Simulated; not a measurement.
# Band structure of BaZrO₃

BaZrO₃ in the cubic space group Pm3̄m; a = 4.191 Å. The plot shows bands computed with PBEsol (a plane-wave cutoff of 420 eV and 6 × 6 × 6 k-points). Dots are the computed points. Zero is the top of the valence band.

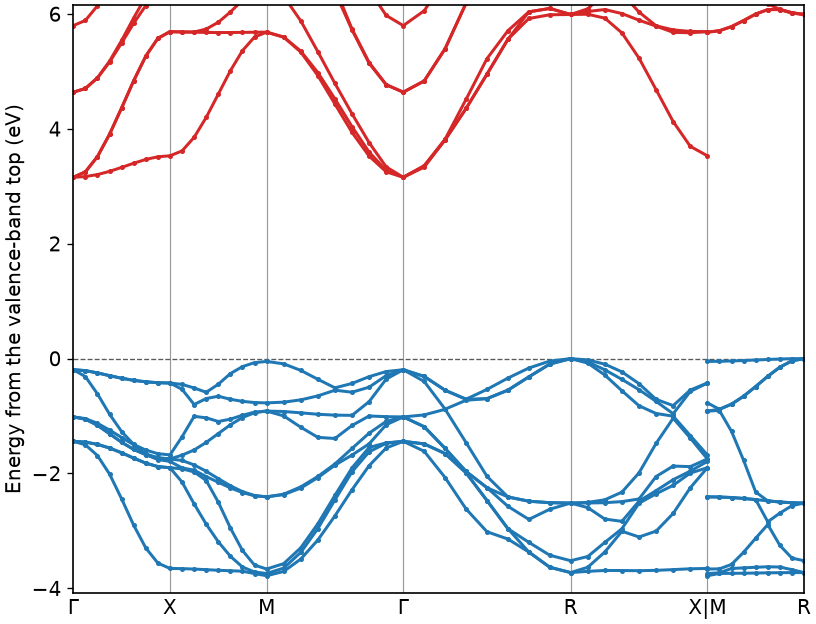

On the lines shown, the highest filled state is at R, the lowest empty one at Γ. That makes an indirect gap of 3.16 eV. Vertical transitions start at 3.35 eV, at Γ. The top valence bands (9 of them) reach down to −3.8 eV. PBEsol as a rule gives too small a gap, so the measured one is probably larger. Spin–orbit coupling isn't included.

```
point  highest filled (eV)  lowest empty (eV)  difference (eV)
    Γ                −0.19               3.16             3.35
    X                −0.43               3.53             3.96
    M                −0.05               5.69             5.73
    R                 0.00               5.99             5.99
```

The run (SCF and bands, PBEsol, BaZrO3, 5 atoms, k-mesh 6×6×6, cutoff 420 eV) took 3.4 s on 4 threads of AMD EPYC (Zen 3), shared host.
